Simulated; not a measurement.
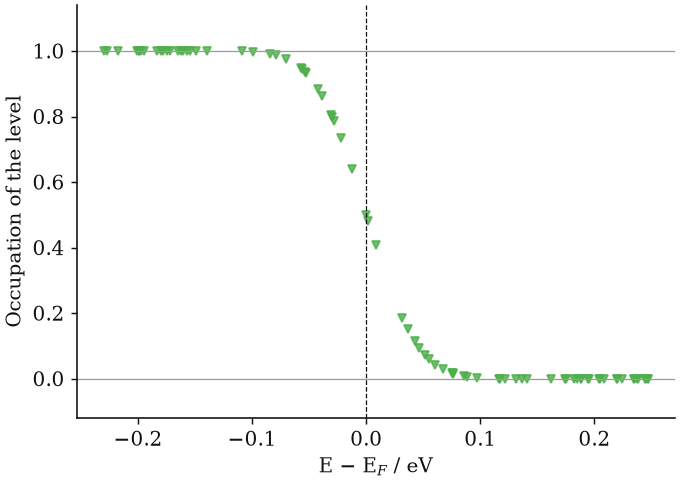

Occupations of the one-electron levels of the k mesh against their energy, from a run on Ti3Nb, space group Pm-3m, 4 atoms in the cell, with the program.

Name the smearing function and its width.

Answer. Gaussian smearing with a width of 0.05 eV. The occupations stay between 0 and 1 and die off fast, as an error function; the slope at the Fermi level is 1/(√π × width).

Cost: the run behind this (4 atoms in its input) needed 7.7 s of wall time on one thread of Arm Neoverse V1. The host was shared, so the time is rough. The program was a development build.
